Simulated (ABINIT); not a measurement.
# Excitons of TiO2 (Rutile): kernels and approximations, part 2 of 3

How far does the k mesh set the exciton binding of TiO2 (Rutile)?

ABINIT 10.8.3; LDA and many-body steps on it, plane waves. Known limits of the many-body steps: not at the basis limit; coarse k mesh; bindings not settled in the k mesh.

So far. Step 5 (Excitons): The lowest state lies at 3.142 eV, 0.297 eV under the direct gap. Step 6 (Model screening): The lowest state lies at 3.171 eV, 0.268 eV under the direct gap.

### 7. Empty states on the mesh, 4×4×6 mesh, 36 bands

This step: DFT, LDA, plane waves, norm-conserving pseudopotentials.

Contents of run.abi:

```
acell 3*1.0 Angstrom
rprim 
  4.592200000000 0.000000000000 0.000000000000
  0.000000000000 4.592200000000 0.000000000000
  0.000000000000 0.000000000000 2.957400000000
ntypat 2
znucl 22 8
natom 6
typat 1 1 2 2 2 2
xred 
  0.000000000000 0.000000000000 0.000000000000
  0.500000000000 0.500000000000 0.500000000000
  0.304960000000 0.304960000000 0.000000000000
  0.195040000000 0.804960000000 0.500000000000
  0.695040000000 0.695040000000 0.000000000000
  0.804960000000 0.195040000000 0.500000000000
pp_dirpath "pseudos"
pseudos "Ti.upf, O.upf"
ecut 38
ngkpt 4 4 6
nshiftk 1
shiftk 0 0 0
kptopt 1
chksymbreak 0
iscf -2
irdden 1
istwfk *1
nband 36
nbdbuf 4
tolwfr 1e-09
nstep 60
prtvol 0
indata_prefix "in"
outdata_prefix "out"
tmpdata_prefix "tmp"
```

Run with:

```bash
> OMP_NUM_THREADS=1 mpirun -n 4 abinit run.abi > log
```

Numbers of over 12 decimals in the logs are rounded to 6 here.

What it wrote:

```text
.Version 10.8.3 of ABINIT. v10.8.2 released Aug 2026.

 Symmetries : space group P4_2/m n m (#136); Bravais tP (primitive tetrag.)
[... echo of the input left out ...]
== DATASET  1 ==================================================================
-   mpi_nproc: 4, omp_nthreads: 1 (-1 if OMP is not activated)

--- !DatasetInfo
iteration_state: {dtset: 1, }
dimensions: {natom: 6, nkpt: 24, mband: 36, nsppol: 1, nspinor: 1, nspden: 1, mpw: 4748, }
cutoff_energies: {ecut:  38.0, pawecutdg:  -1.0, }
[...]
0.05131    0.09788    0.09788    0.11941    0.16686    0.17616    0.17616    0.19299
   0.26046    0.27087    0.28073    0.28421    0.28421    0.35810    0.36264    0.43945
   0.43945    0.47337    0.47859    0.61255
 prteigrs : prtvol=0 or 1, do not print more k-points.

== END DATASET(S) ==============================================================
================================================================================

 -outvars: echo values of variables after computation  --------
            nband          36
             nkpt          24
          spgroup         136
 [... the other variables as echoed above ...]

 Calculation completed.
```

The job ended after 23 s (4 MPI ranks of Arm Neoverse V1, shared host; peak memory 0.32 GiB; 94 s of CPU time).

This step gave:

* gap: 1.836 eV
* k of the valence top: 0, 0, 0
* k of the conduction bottom: 0, 0, 0
* least direct gap: 1.836 eV
* k points computed: 24
* lowest point of the top converged band, above the valence top: 5.065 eV

On this mesh the gap is 1.836 eV.

### 8. k mesh (4×4×6)

This step: Bethe-Salpeter equation on LDA with a scissors shift, plane waves, norm-conserving pseudopotentials.

Edit run.abi of step 7 so:

```diff
@@ -24,10 +24,21 @@
 chksymbreak 0
-iscf -2
+istwfk *1
+occopt 1
+irdwfk 1
+optdriver 99
+bs_calctype 1
+mbpt_sciss 1.603 eV
+bs_loband 23
+nband 25
+bs_exchange_term 1
+bs_coulomb_term 21
+bs_coupling 0
+bs_algorithm 1
+bs_freq_mesh 0 6 0.05 eV
+zcut 0.1 eV
+ecuteps 3
+ecutwfn 19
+inclvkb 2
+mdf_epsinf 8.93
 irdden 1
-istwfk *1
-nband 36
-nbdbuf 4
-tolwfr 1e-09
-nstep 60
-prtvol 0
 indata_prefix "in"
```

What it wrote:

```text
.Version 10.8.3 of ABINIT. v10.8.2 released Aug 2026.

 Symmetries : space group P4_2/m n m (#136); Bravais tP (primitive tetrag.)
[... echo of the input left out ...]
== DATASET  1 ==================================================================
-   mpi_nproc: 4, omp_nthreads: 1 (-1 if OMP is not activated)

--- !DatasetInfo
iteration_state: {dtset: 1, }
dimensions: {natom: 6, nkpt: 24, mband: 25, nsppol: 1, nspinor: 1, nspden: 1, mpw: 1680, }
cutoff_energies: {ecut:  19.0, pawecutdg:  -1.0, }
electrons: {nelect:   4.80000000E+01, charge:   0.00000000E+00, occopt:   1.00000000E+00, tsmear:   1.00000000E-02, }

 Exciton: Calculation of dielectric properties by solving the Bethe-Salpeter equation
 in frequency domain and reciprocal space on a transitions basis set.
 Based on a program developed by L. Reining, V. Olevano, F. Sottile,
 S. Albrecht, and G. Onida. Incorporated in ABINIT by M. Giantomassi.

.Using double precision arithmetic ; gwpc =  8

[... cell and pseudopotentials left out ...]
--------------------------------------------------------------------------------

 ==== K-mesh for the wavefunctions ====
 Number of points in the irreducible wedge :    24
[... list of points left out ...]
 Together with 16 symmetry operations and time-reversal symmetry
 yields    96 points in the full Brillouin Zone.

 ==== Q-mesh for the screening function ====
 Number of points in the irreducible wedge :    24
[... list of points left out ...]
 Together with 16 symmetry operations and time-reversal symmetry
 yields    96 points in the full Brillouin Zone.

 vcoul_init : cutoff-mode = AUXILIARY_FUNCTION
 q-points for optical limit:   1
     1)      0.000010    0.000020    0.000030
 setmesh: FFT mesh size selected  =    30x   30x   20
[...]
q = (  0.000000  0.000000  0.889465) [r.l.u.]
 Number of electrons calculated from density =   47.9579; Expected =   48.0000
 average of density, n =  0.113949
 r_s =    1.2796
 omega_plasma =   32.5620 [eV]

. Writing resonant excitonic Hamiltonian on file out_BSR; file size=   0.00 [Gb].
 Direct diagonalization of the resonant excitonic Hamiltonian, Matrix size= 192
. Using LAPACK sequential version.
 Excitonic eigenvalues in eV up to n=   32
   3.18597   3.63806   3.64469   3.66883   3.67448   3.67976   3.73780   3.73847
   3.74262   3.74286   3.74859   3.75241   4.05882   4.06287   4.08001   4.08002
   4.08101   4.08131   4.09202   4.09391   4.12645   4.13181   4.13342   4.13938
   4.13958   4.13965   4.14919   4.15059   4.23654   4.24303   4.24462   4.24510

 First excitonic eigenvalue=    3.19 [eV]
 Last  excitonic eigenvalue=    5.77 [eV]

 GW  direct gap       3.44  0.00 [eV]
 EXC direct gap       3.19  0.00 [eV]
 EXC binding energy   0.25  0.00 [eV]

 Excitonic eigenvalues up to the GW energy gap [eV]
  1 (  3.19  0.00)

 Macroscopic dielectric function:
 omega [eV] <KS_RPA_nlf>  <GW_RPA_nlf>  <BSE>
   0.0000   2.1183   0.0000   1.7314   0.0000   1.7852   0.0000
   0.0500   2.1187   0.0013   1.7315   0.0003   1.7854   0.0004
   0.1000   2.1196   0.0025   1.7317   0.0007   1.7857   0.0008
[...]
0.4000   2.1387   0.0104   1.7369   0.0028   1.7921   0.0035
   0.4500   2.1442   0.0118   1.7384   0.0031   1.7939   0.0039

 Writing KS-RPA macroscopic dielectric function without local fields to file: out_RPA_NLF_MDF
 Writing GW-RPA macroscopic dielectric function without local fields to file: out_GW_NLF_MDF
 Writing EXC Macroscopic dielectric function to file: out_EXC_MDF

== END DATASET(S) ==============================================================
================================================================================

 -outvars: echo values of variables after computation  --------
           etotal      0.0000000000E+00
            nband          25
             nkpt          24
          spgroup         136
 [... the other variables as echoed above ...]

 Calculation completed.
```

Wall time 7.1 s (4 MPI ranks); peak memory 0.59 GiB.

This step gave:

```
direct gap of the transition levels                            : 3.439 eV
transitions in the window                                      : 192
first strong exciton (over a fiftieth of the strongest listed) : 3.645 eV
lowest state                                                   : 3.186 eV
binding of the lowest state below the direct gap               : 0.2530 eV
Coulomb term of one mesh cell                                  : 0.2523 eV
```

The binding is 1.0 times the screened Coulomb term of one mesh cell (0.25 eV), so it is not shown settled.

The lowest state lies at 3.186 eV, 0.253 eV under the direct gap.

The window of bands is narrower than in the first exciton run, so this row is not like for like with it.

### 9. Empty states on the mesh, 6×6×8 mesh, 36 bands

This step: DFT, LDA, plane waves, norm-conserving pseudopotentials.

Edit run.abi of step 8 so:

```diff
@@ -19,3 +19,3 @@
 ecut 38
-ngkpt 4 4 6
+ngkpt 6 6 8
 nshiftk 1
@@ -24,21 +24,10 @@
 chksymbreak 0
+iscf -2
+irdden 1
 istwfk *1
-occopt 1
-irdwfk 1
-optdriver 99
-bs_calctype 1
-mbpt_sciss 1.603 eV
-bs_loband 23
-nband 25
-bs_exchange_term 1
-bs_coulomb_term 21
-bs_coupling 0
-bs_algorithm 1
-bs_freq_mesh 0 6 0.05 eV
-zcut 0.1 eV
-ecuteps 3
-ecutwfn 19
-inclvkb 2
-mdf_epsinf 8.93
-irdden 1
+nband 36
+nbdbuf 4
+tolwfr 1e-09
+nstep 60
+prtvol 0
 indata_prefix "in"
```

What it wrote:

```text
.Version 10.8.3 of ABINIT. v10.8.2 released Aug 2026.

 Symmetries : space group P4_2/m n m (#136); Bravais tP (primitive tetrag.)
[... echo of the input left out ...]
== DATASET  1 ==================================================================
-   mpi_nproc: 4, omp_nthreads: 1 (-1 if OMP is not activated)

--- !DatasetInfo
iteration_state: {dtset: 1, }
dimensions: {natom: 6, nkpt: 50, mband: 36, nsppol: 1, nspinor: 1, nspden: 1, mpw: 4748, }
cutoff_energies: {ecut:  38.0, pawecutdg:  -1.0, }
[...]
0.05131    0.09788    0.09788    0.11941    0.16686    0.17616    0.17616    0.19299
   0.26046    0.27087    0.28073    0.28421    0.28421    0.35810    0.36264    0.43945
   0.43945    0.47337    0.47859    0.61255
 prteigrs : prtvol=0 or 1, do not print more k-points.

== END DATASET(S) ==============================================================
================================================================================

 -outvars: echo values of variables after computation  --------
            nband          36
             nkpt          50
          spgroup         136
 [... the other variables as echoed above ...]

 Calculation completed.
```

Elapsed: 49 s, on 4 MPI ranks; peak memory 0.39 GiB.

This step gave:

* gap: 1.836 eV
* k of the valence top: 0, 0, 0
* k of the conduction bottom: 0, 0, 0
* least direct gap: 1.836 eV
* k points computed: 50
* lowest point of the top converged band, above the valence top: 5.052 eV

On this mesh the gap is 1.836 eV.

### 10. k mesh (6×6×8)

This step: Bethe-Salpeter equation on LDA with a scissors shift, plane waves, norm-conserving pseudopotentials.

Edit run.abi of step 9 so:

```diff
@@ -24,10 +24,21 @@
 chksymbreak 0
-iscf -2
+istwfk *1
+occopt 1
+irdwfk 1
+optdriver 99
+bs_calctype 1
+mbpt_sciss 1.603 eV
+bs_loband 23
+nband 25
+bs_exchange_term 1
+bs_coulomb_term 21
+bs_coupling 0
+bs_algorithm 1
+bs_freq_mesh 0 6 0.05 eV
+zcut 0.1 eV
+ecuteps 3
+ecutwfn 19
+inclvkb 2
+mdf_epsinf 8.93
 irdden 1
-istwfk *1
-nband 36
-nbdbuf 4
-tolwfr 1e-09
-nstep 60
-prtvol 0
 indata_prefix "in"
```

What it wrote:

```text
.Version 10.8.3 of ABINIT. v10.8.2 released Aug 2026.

 Symmetries : space group P4_2/m n m (#136); Bravais tP (primitive tetrag.)
[... echo of the input left out ...]
== DATASET  1 ==================================================================
-   mpi_nproc: 4, omp_nthreads: 1 (-1 if OMP is not activated)

--- !DatasetInfo
iteration_state: {dtset: 1, }
dimensions: {natom: 6, nkpt: 50, mband: 25, nsppol: 1, nspinor: 1, nspden: 1, mpw: 1689, }
cutoff_energies: {ecut:  19.0, pawecutdg:  -1.0, }
[...]
Writing KS-RPA macroscopic dielectric function without local fields to file: out_RPA_NLF_MDF
 Writing GW-RPA macroscopic dielectric function without local fields to file: out_GW_NLF_MDF
 Writing EXC Macroscopic dielectric function to file: out_EXC_MDF

== END DATASET(S) ==============================================================
================================================================================

 -outvars: echo values of variables after computation  --------
           etotal      0.0000000000E+00
            nband          25
             nkpt          50
          spgroup         136
 [... the other variables as echoed above ...]

 Calculation completed.
```

Elapsed: 20 s, on 4 MPI ranks; peak memory 1 GiB; 80 s of CPU time.

Numbers from this step:

```
direct gap of the transition levels                            : 3.439 eV
transitions in the window                                      : 576
first strong exciton (over a fiftieth of the strongest listed) : 3.500 eV
lowest state                                                   : 3.253 eV
binding of the lowest state below the direct gap               : 0.1858 eV
Coulomb term of one mesh cell                                  : 0.1749 eV
```

The binding is 1.1 times the screened Coulomb term of one mesh cell (0.17 eV), so it is not shown settled.

The lowest state lies at 3.253 eV, 0.186 eV under the direct gap.

The window of bands is narrower than in the first exciton run, so this row is not like for like with it.

### 11. Empty states on the mesh, 6×6×10 mesh, 36 bands

This step: DFT, LDA, plane waves, norm-conserving pseudopotentials.

Edit run.abi of step 10 so:

```diff
@@ -19,3 +19,3 @@
 ecut 38
-ngkpt 6 6 8
+ngkpt 6 6 10
 nshiftk 1
@@ -24,21 +24,10 @@
 chksymbreak 0
+iscf -2
+irdden 1
 istwfk *1
-occopt 1
-irdwfk 1
-optdriver 99
-bs_calctype 1
-mbpt_sciss 1.603 eV
-bs_loband 23
-nband 25
-bs_exchange_term 1
-bs_coulomb_term 21
-bs_coupling 0
-bs_algorithm 1
-bs_freq_mesh 0 6 0.05 eV
-zcut 0.1 eV
-ecuteps 3
-ecutwfn 19
-inclvkb 2
-mdf_epsinf 8.93
-irdden 1
+nband 36
+nbdbuf 4
+tolwfr 1e-09
+nstep 60
+prtvol 0
 indata_prefix "in"
```

What it wrote:

```text
.Version 10.8.3 of ABINIT. v10.8.2 released Aug 2026.

 Symmetries : space group P4_2/m n m (#136); Bravais tP (primitive tetrag.)
[... echo of the input left out ...]
== DATASET  1 ==================================================================
-   mpi_nproc: 4, omp_nthreads: 1 (-1 if OMP is not activated)

--- !DatasetInfo
iteration_state: {dtset: 1, }
dimensions: {natom: 6, nkpt: 60, mband: 36, nsppol: 1, nspinor: 1, nspden: 1, mpw: 4748, }
cutoff_energies: {ecut:  38.0, pawecutdg:  -1.0, }
[...]
0.05131    0.09788    0.09788    0.11941    0.16686    0.17616    0.17616    0.19299
   0.26046    0.27087    0.28073    0.28421    0.28421    0.35810    0.36264    0.43945
   0.43945    0.47337    0.47859    0.61255
 prteigrs : prtvol=0 or 1, do not print more k-points.

== END DATASET(S) ==============================================================
================================================================================

 -outvars: echo values of variables after computation  --------
            nband          36
             nkpt          60
          spgroup         136
 [... the other variables as echoed above ...]

 Calculation completed.
```

Elapsed: 57 s, on 4 MPI ranks; peak memory 0.41 GiB.

Numbers from this step:

| Quantity | Value |
| --- | --- |
| gap | 1.836 eV |
| k of the valence top | 0, 0, 0 |
| k of the conduction bottom | 0, 0, 0 |
| least direct gap | 1.836 eV |
| k points computed | 60 |
| lowest point of the top converged band, above the valence top | 5.051 eV |

On this mesh the gap is 1.836 eV.

### 12. k mesh (6×6×10)

This step: Bethe-Salpeter equation on LDA with a scissors shift, plane waves, norm-conserving pseudopotentials.

Edit run.abi of step 11 so:

```diff
@@ -24,10 +24,21 @@
 chksymbreak 0
-iscf -2
+istwfk *1
+occopt 1
+irdwfk 1
+optdriver 99
+bs_calctype 1
+mbpt_sciss 1.603 eV
+bs_loband 23
+nband 25
+bs_exchange_term 1
+bs_coulomb_term 21
+bs_coupling 0
+bs_algorithm 1
+bs_freq_mesh 0 6 0.05 eV
+zcut 0.1 eV
+ecuteps 3
+ecutwfn 19
+inclvkb 2
+mdf_epsinf 8.93
 irdden 1
-istwfk *1
-nband 36
-nbdbuf 4
-tolwfr 1e-09
-nstep 60
-prtvol 0
 indata_prefix "in"
```

What it wrote:

```text
.Version 10.8.3 of ABINIT. v10.8.2 released Aug 2026.

 Symmetries : space group P4_2/m n m (#136); Bravais tP (primitive tetrag.)
[... echo of the input left out ...]
== DATASET  1 ==================================================================
-   mpi_nproc: 4, omp_nthreads: 1 (-1 if OMP is not activated)

--- !DatasetInfo
iteration_state: {dtset: 1, }
dimensions: {natom: 6, nkpt: 60, mband: 25, nsppol: 1, nspinor: 1, nspden: 1, mpw: 1689, }
cutoff_energies: {ecut:  19.0, pawecutdg:  -1.0, }
[...]
Writing KS-RPA macroscopic dielectric function without local fields to file: out_RPA_NLF_MDF
 Writing GW-RPA macroscopic dielectric function without local fields to file: out_GW_NLF_MDF
 Writing EXC Macroscopic dielectric function to file: out_EXC_MDF

== END DATASET(S) ==============================================================
================================================================================

 -outvars: echo values of variables after computation  --------
           etotal      0.0000000000E+00
            nband          25
             nkpt          60
          spgroup         136
 [... the other variables as echoed above ...]

 Calculation completed.
```

It took 32 s on 4 MPI ranks; peak memory 1.2 GiB.

Numbers from this step:

```yaml
direct_gap_of_the_transition_levels: 3.439 eV
transitions_in_the_window: 720
first_strong_exciton_over_a_fiftieth_of_the_strongest_listed: 3.512 eV
lowest_state: 3.265 eV
binding_of_the_lowest_state_below_the_direct_gap: 0.1741 eV
coulomb_term_of_one_mesh_cell: 0.1624 eV
```

The binding is 1.1 times the screened Coulomb term of one mesh cell (0.16 eV), so it is not shown settled.

The lowest state lies at 3.265 eV, 0.174 eV under the direct gap.

The ε₂ has structure finer than the step of the table below, so its rows give means over 0.5 eV, whole bins alone (the curve runs from 0 to 5.95 eV). Peaks (eV: height): BSE 4.20: 6.87; no electron-hole interaction 4.50: 7.33; Kohn-Sham, no shift 2.90: 7.32.

Mean over the three Cartesian directions of q; broadening 0.1 eV; transition window only. Limits: finite bands, cutoff and mesh; exciton not shown settled in the k mesh. ε₂ against photon energy; means over each step:

| photon energy (eV) | BSE | no electron-hole interaction | Kohn-Sham, no shift |
| --- | --- | --- | --- |
| 0.5 | 0.00467 | 0.00381 | 0.0145 |
| 1.0 | 0.0102 | 0.00821 | 0.0351 |
| 1.5 | 0.0178 | 0.0140 | 0.0778 |
| 2.0 | 0.0301 | 0.0228 | 0.248 |
| 2.5 | 0.0539 | 0.0382 | 1.72 |
| 3.0 | 0.116 | 0.0716 | 5.47 |
| 3.5 | 0.467 | 0.195 | 2.87 |
| 4.0 | 4.01 | 1.10 | 0.650 |
| 4.5 | 4.20 | 5.36 | 0.140 |
| 5.0 | 1.91 | 3.37 | 0.0559 |
| 5.5 | 0.399 | 0.914 | 0.0321 |

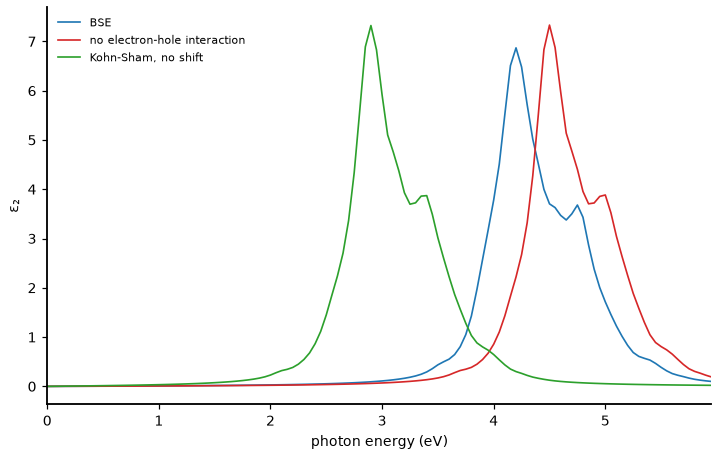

ε₂ against photon energy.

The window of bands is narrower than in the first exciton run, so this row is not like for like with it.

### 13. Empty states on the mesh, 8×8×12 mesh, 36 bands

This step: DFT, LDA, plane waves, norm-conserving pseudopotentials.

Edit run.abi of step 12 so:

```diff
@@ -19,3 +19,3 @@
 ecut 38
-ngkpt 6 6 10
+ngkpt 8 8 12
 nshiftk 1
@@ -24,21 +24,10 @@
 chksymbreak 0
+iscf -2
+irdden 1
 istwfk *1
-occopt 1
-irdwfk 1
-optdriver 99
-bs_calctype 1
-mbpt_sciss 1.603 eV
-bs_loband 23
-nband 25
-bs_exchange_term 1
-bs_coulomb_term 21
-bs_coupling 0
-bs_algorithm 1
-bs_freq_mesh 0 6 0.05 eV
-zcut 0.1 eV
-ecuteps 3
-ecutwfn 19
-inclvkb 2
-mdf_epsinf 8.93
-irdden 1
+nband 36
+nbdbuf 4
+tolwfr 1e-09
+nstep 60
+prtvol 0
 indata_prefix "in"
```

What it wrote:

```text
.Version 10.8.3 of ABINIT. v10.8.2 released Aug 2026.

 Symmetries : space group P4_2/m n m (#136); Bravais tP (primitive tetrag.)
[... echo of the input left out ...]
== DATASET  1 ==================================================================
-   mpi_nproc: 4, omp_nthreads: 1 (-1 if OMP is not activated)

--- !DatasetInfo
iteration_state: {dtset: 1, }
dimensions: {natom: 6, nkpt: 105, mband: 36, nsppol: 1, nspinor: 1, nspden: 1, mpw: 4748, }
cutoff_energies: {ecut:  38.0, pawecutdg:  -1.0, }
[...]
0.05131    0.09788    0.09788    0.11941    0.16686    0.17616    0.17616    0.19299
   0.26046    0.27087    0.28073    0.28421    0.28421    0.35810    0.36264    0.43945
   0.43945    0.47337    0.47859    0.61255
 prteigrs : prtvol=0 or 1, do not print more k-points.

== END DATASET(S) ==============================================================
================================================================================

 -outvars: echo values of variables after computation  --------
            nband          36
             nkpt         105
          spgroup         136
 [... the other variables as echoed above ...]

 Calculation completed.
```

It took 1.7 min on 4 MPI ranks; peak memory 0.53 GiB.

This step gave:

```yaml
gap: 1.836 eV
k_of_the_valence_top: 0, 0, 0
k_of_the_conduction_bottom: 0, 0, 0
least_direct_gap: 1.836 eV
k_points_computed: 105
lowest_point_of_the_top_converged_band_above_the_valence_top: 5.053 eV
```

On this mesh the gap is 1.836 eV.

(Continued in part 3 of 3.)

[Paths, hosts, dates, memory and timing lines, banners, echoed tables and standing remarks are left out of the program output.]

[Logs are printed without paths, hosts, clocks, repeated set-up lines and the standing remarks that a program may print on its own settings, such as how far it seeks lower states.]

[Runs of the session that timed out or met a known fault of the program may be left out.]

[Hosts, paths, dates, database ids (printed as entryN), source tags and the programs' standing remarks are cut or masked in the printed files.]

[G0W0 gaps are taken among the corrected bands and points alone; a level outside them can change the order at an edge.]

[Where the unnamed code stands beside ABINIT at settings called matched, ABINIT's density can come from a denser mesh and the files from another edition; pairs whose starting gaps differed by over 0.03 eV were left out, so agreement reads better than it is.]
